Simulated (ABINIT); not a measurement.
**A GW chain in ABINIT: Li2HN (R3m)**

How does a plane-wave GW calculation on Li2HN (R3m) run from the first input to the gap?

Calculated with ABINIT 10.8.3; PBEsol and many-body steps on it, plane waves.

**1. The structure**

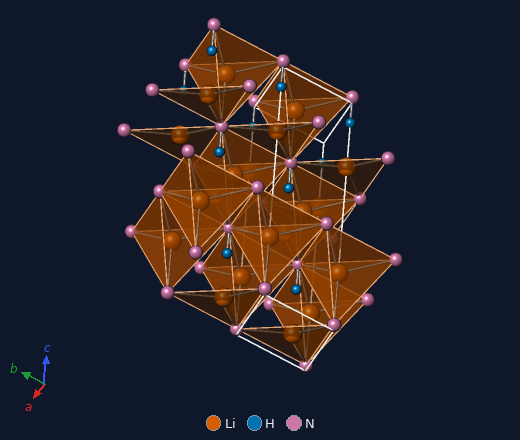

The starting structure, seen from a free direction (lithium orange, hydrogen blue, nitrogen pink). 1×2×1 cells are drawn. This picture shows the conventional cell, with its axes. Bonds to atoms that aren't drawn are left out. Some periodic images of atoms are drawn too.

The cell and positions are those that the Materials Project relaxed with its own functionals (PBE, PBE+U or r2SCAN), kept fixed.

**2. Ground state**

This step: ABINIT 10.8.3; DFT, PBEsol, plane waves, norm-conserving pseudopotentials.

The ground-state density comes first.

run.abi

```
acell 3*1.0 Angstrom
rprim 
  1.801550854310 1.040125870694 3.032341226900
  -1.801550854310 1.040125870694 3.032341226900
  0.000000000000 -2.080251741389 3.032341226900
ntypat 3
znucl 3 1 7
natom 4
typat 1 1 2 3
xred 
  0.282210000000 0.282210000000 0.282210000000
  0.747246000000 0.747246000000 0.747246000000
  0.088517000000 0.088517000000 0.088517000000
  0.975026000000 0.975026000000 0.975026000000
pp_dirpath "pseudos"
pseudos "Li.upf, H.upf, N.upf"
ecut 36
ngkpt 8 8 8
nshiftk 1
shiftk 0 0 0
kptopt 1
chksymbreak 0
nband 12
occopt 1
tolvrs 1e-10
nstep 60
prtwf 0
optforces 0
optstress 0
indata_prefix "in"
outdata_prefix "out"
tmpdata_prefix "tmp"
```

Started as:

```
$ OMP_NUM_THREADS=1 mpirun -n 4 abinit run.abi > log
```

Numbers of over 12 decimals in the logs are rounded to 6 here.

The program printed:

```text
.Version 10.8.3 of ABINIT. v10.8.2 released Aug 2026.

 Symmetries : space group R3 m (#160); Bravais hR (rhombohedral)
================================================================================
 Values of the parameters that define the memory need of the present run
     intxc =       0    ionmov =       0      iscf =       7    lmnmax =       4
     lnmax =       4     mgfft =      40  mpssoang =       2    mqgrid =    3001
     natom =       4  nloc_mem =       1    nspden =       1   nspinor =       1
    nsppol =       1      nsym =       6    n1xccc =    2501    ntypat =       3
    occopt =       1   xclevel =       2
-    mband =          12        mffmem =           1         mkmem =          17
       mpw =        2393          nfft =       64000          nkpt =          65
================================================================================
  Rough estimation (10% accuracy) of disk space for files :
================================================================================

--------------------------------------------------------------------------------
------------- Echo of variables that govern the present computation ------------
--------------------------------------------------------------------------------
 -outvars: echo values of preprocessed input variables --------
            acell      1.8897261259E+00  1.8897261259E+00  1.8897261259E+00 Bohr

      chksymbreak           0
             ecut      3.60000000E+01 Hartree
-          fftalg         312

              ixc     -116133
              kpt      0.00000000E+00  0.00000000E+00  0.00000000E+00
                       1.25000000E-01  0.00000000E+00  0.00000000E+00
                       2.50000000E-01  0.00000000E+00  0.00000000E+00
                       3.75000000E-01  0.00000000E+00  0.00000000E+00
                       5.00000000E-01  0.00000000E+00  0.00000000E+00
                       1.25000000E-01  1.25000000E-01  0.00000000E+00
                       2.50000000E-01  1.25000000E-01  0.00000000E+00
                       3.75000000E-01  1.25000000E-01  0.00000000E+00
                       5.00000000E-01  1.25000000E-01  0.00000000E+00
   [... 39 further rows ...]
                       5.00000000E-01  2.50000000E-01  2.50000000E-01
                      -3.75000000E-01  2.50000000E-01  2.50000000E-01
                       outvar_i_n : Printing only first  50 k-points.
         kptrlatt        8    0    0      0    8    0      0    0    8
          kptrlen      5.44710035E+01
P           mkmem          17
            natom           4
            nband          12
            ngfft          40      40      40
             nkpt          65
            nstep          60
             nsym           6
           ntypat           3
              occ      2.000000  2.000000  2.000000  2.000000  2.000000  2.000000
                       0.000000  0.000000  0.000000  0.000000  0.000000  0.000000
        optforces           0
        optstress           0
            prtwf           0
            rprim      1.8015508543E+00  1.0401258707E+00  3.0323412269E+00
[...]
spgroup         160

           tolvrs      1.00000000E-10

             xred      2.8221000000E-01  2.8221000000E-01  2.8221000000E-01
[...]
znucl        3.00000    1.00000    7.00000

================================================================================

 chkinp: Checking input parameters for consistency.

================================================================================
== DATASET  1 ==================================================================
-   mpi_nproc: 4, omp_nthreads: 1 (-1 if OMP is not activated)

--- !DatasetInfo
iteration_state: {dtset: 1, }
dimensions: {natom: 4, nkpt: 65, mband: 12, nsppol: 1, nspinor: 1, nspden: 1, mpw: 2393, }
cutoff_energies: {ecut:  36.0, pawecutdg:  -1.0, }
electrons: {nelect:   1.20000000E+01, charge:   0.00000000E+00, occopt:   1.00000000E+00, tsmear:   1.00000000E-02, }

 Real(R)+Recip(G) space primitive vectors, cartesian coordinates (Bohr,Bohr^-1):
 R(1)=  3.4044377  1.9655530  5.7302944  G(1)=  0.1468671  0.0847938  0.0581704
 R(2)= -3.4044377  1.9655530  5.7302944  G(2)= -0.1468671  0.0847938  0.0581704
 R(3)=  0.0000000 -3.9311061  5.7302944  G(3)=  0.0000000 -0.1695876  0.0581704
 Unit cell volume ucvol=  2.3006913E+02 bohr^3
 Angles (23,13,12)=  5.86694919E+01  5.86694919E+01  5.86694919E+01 degrees

 getcut: wavevector=  0.0000  0.0000  0.0000  ngfft=  40  40  40
         ecut(hartree)=     36.000   => boxcut(ratio)=   2.13203

--- Pseudopotential description ------------------------------------------------
- Li Generated using ONCVPSP code by D. R. Hamann
-  3.00000   3.00000  180301                  znucl, zion, pspdat
12 -116133 1 -1 1944                          pspcod,pspxc,lmax,lloc,mmax
     nproj     2     2
  pspatm : epsatm=    2.60875052
         --- l  ekb(1:nproj) -->
[...]
pspatm: atomic psp has been read  and splines computed

- H Generated using ONCVPSP code by D. R. Hamann
-  1.00000   1.00000  180301                  znucl, zion, pspdat
12 -116133 1 -1 1180                          pspcod,pspxc,lmax,lloc,mmax
     nproj     2     1
  pspatm : epsatm=    0.35585368
         --- l  ekb(1:nproj) -->
[...]
1   -0.494138
 pspatm: atomic psp has been read  and splines computed

- N Generated using ONCVPSP code by D. R. Hamann
-  7.00000   5.00000  180301                  znucl, zion, pspdat
12 -116133 1 -1 1058                          pspcod,pspxc,lmax,lloc,mmax
     nproj     2     2
  pspatm : epsatm=    5.26508482
         --- l  ekb(1:nproj) -->
[...]
pspatm: atomic psp has been read  and splines computed

   1.30061274E+02                                ecore*ucvol(ha*bohr**3)
--------------------------------------------------------------------------------

_setup2: Arith. and geom. avg. npw (full set) are    2373.357    2373.347

================================================================================

--- !BeginCycle
iteration_state: {dtset: 1, }
solver: {iscf: 7, nstep: 60, nline: 4, wfoptalg: 0, }
tolerances: {tolvrs: 1.00E-10, }

     iter   Etot(hartree)      deltaE(h)  residm     vres2
 ETOT  1  -25.102022312155    -2.510E+01 5.500E-02 8.992E+02
 ETOT  2  -25.078403084592     2.362E-02 2.980E-03 9.647E+02
 ETOT  3  -25.284138175446    -2.057E-01 4.647E-03 1.137E+01
 ETOT  4  -25.285714979850    -1.577E-03 9.943E-04 9.226E-01
 ETOT  5  -25.285761726560    -4.675E-05 6.713E-04 8.695E-02
 ETOT  6  -25.285776781119    -1.505E-05 6.714E-04 4.955E-03
 ETOT  7  -25.285777146384    -3.653E-07 1.797E-04 6.186E-05
 ETOT  8  -25.285777150023    -3.639E-09 3.333E-04 5.290E-06
 ETOT  9  -25.285777150800    -7.769E-10 6.643E-05 3.814E-07
 ETOT 10  -25.285777150877    -7.678E-11 1.210E-04 1.396E-08
 ETOT 11  -25.285777150880    -2.782E-12 2.156E-05 4.983E-11

 At SCF step   11       vres2   =  4.98E-11 < tolvrs=  1.00E-10 =>converged.

--- !ResultsGS
iteration_state: {dtset: 1, }
comment   : Summary of ground state results
lattice_vectors:
- [  3.4044377,   1.9655530,   5.7302944, ]
- [ -3.4044377,   1.9655530,   5.7302944, ]
- [  0.0000000,  -3.9311061,   5.7302944, ]
lattice_lengths: [   6.94909,    6.94909,    6.94909, ]
lattice_angles: [ 58.669,  58.669,  58.669, ] # degrees, (23, 13, 12)
lattice_volume:   2.3006913E+02
convergence: {deltae: -2.782E-12, res2:  4.983E-11, residm:  2.156E-05, diffor:  0.000E+00, }
etotal    :  -2.52857772E+01
entropy   :   0.00000000E+00
fermie    :   4.93996043E-02
cartesian_stress_tensor: null
pressure_GPa: null
xred      :
- [  2.8221E-01,   2.8221E-01,   2.8221E-01, Li]
- [  7.4725E-01,   7.4725E-01,   7.4725E-01, Li]
- [  8.8517E-02,   8.8517E-02,   8.8517E-02,  H]
- [  9.7503E-01,   9.7503E-01,   9.7503E-01,  N]
cartesian_forces: null
force_length_stats: {min: null, max: null, mean: null, }

 Integrated electronic density in atomic spheres:
 ------------------------------------------------
 Atom  Sphere_radius  Integrated_density
[...]
4        2.00000          5.19233334
================================================================================

 ----iterations are completed or convergence reached----

 Mean square residual over all n,k,spin=   62.608E-09; max=  21.556E-06
 reduced coordinates (array xred) for    4 atoms
       0.282210000000      0.282210000000      0.282210000000
       0.747246000000      0.747246000000      0.747246000000
       0.088517000000      0.088517000000      0.088517000000
       0.975026000000      0.975026000000      0.975026000000
 rms dE/dt=  0.0000E+00; max dE/dt=  0.0000E+00; dE/dt below (all hartree)
    1       0.000000000000      0.000000000000      0.000000000000
    2       0.000000000000      0.000000000000      0.000000000000
    3       0.000000000000      0.000000000000      0.000000000000
    4       0.000000000000      0.000000000000      0.000000000000

 cartesian coordinates (angstrom) at end:
    1      0.000000    -2.8e-13     2.567271
    2     -0.000000    -7.5e-13     6.797715
    3      0.000000    -9e-14     0.805241
    4     -0.000000    -9.7e-13     8.869835
 length scales=  1.889726125908  1.889726125908  1.889726125908 bohr
              =  1.000000000000  1.000000000000  1.000000000000 angstroms
 prteigrs : about to open file out_EIG
 Fermi (or HOMO) energy (hartree) =   0.04940   Average Vxc (hartree)=  -0.33465
 Eigenvalues (hartree) for nkpt=  65  k points:
 kpt#   1, nband= 12, wtk=  0.00195, kpt=  0.0000  0.0000  0.0000 (reduced coord)
  -1.57185   -1.55320   -0.46942   -0.07302    0.04940    0.04940    0.13791    0.29872
   0.35912    0.35912    0.52063    0.58293
 prteigrs : prtvol=0 or 1, do not print more k-points.

--- !EnergyTerms
iteration_state     : {dtset: 1, }
comment             : Components of total free energy in Hartree
kinetic             :  1.80415172424516E+01
hartree             :  6.12271221190737E+00
xc                  : -6.69942451106669E+00
Ewald energy        : -1.37921341827783E+01
psp_core            :  5.65313891782687E-01
local_psp           : -1.93961025971915E+01
non_local_psp       : -1.01276592059849E+01
total_energy        : -2.52857771508797E+01
total_energy_eV     : -6.88061048582389E+02
band_energy         : -7.38486089976988E+00

== END DATASET(S) ==============================================================
================================================================================

 -outvars: echo values of variables after computation  --------
           etotal     -2.5285777151E+01
            nband          12
             nkpt          65
          spgroup         160
 [... the other variables as echoed above ...]

 Calculation completed.
```

Wall time 16 s (4 MPI ranks of Arm Neoverse V2, shared host); peak memory 0.35 GiB.

Numbers from this step:

- total energy: -688.0610 eV
- gap: 2.408 eV
- k of the valence top: 0, 0, 0
- k of the conduction bottom: 0, 0, 0
- least direct gap: 2.408 eV

The gap is direct, at Γ.

(Continued in part 2 of 3.)

[Paths, hosts, dates, memory and timing lines, banners, echoed tables and standing remarks are left out of the program output.]

[Logs are printed without paths, hosts, clocks, repeated set-up lines and the standing remarks that a program may print on its own settings, such as how far it seeks lower states.]

[Runs of the session that timed out or met a known fault of the program may be left out.]

[Hosts, paths, dates, database ids (printed as entryN), source tags and the programs' standing remarks are cut or masked in the printed files.]

[G0W0 gaps are taken among the corrected bands and points alone; a level outside them can change the order at an edge.]

[Where the unnamed code stands beside ABINIT at settings called matched, ABINIT's density can come from a denser mesh and the files from another edition; pairs whose starting gaps differed by over 0.03 eV were left out, so agreement reads better than it is.]
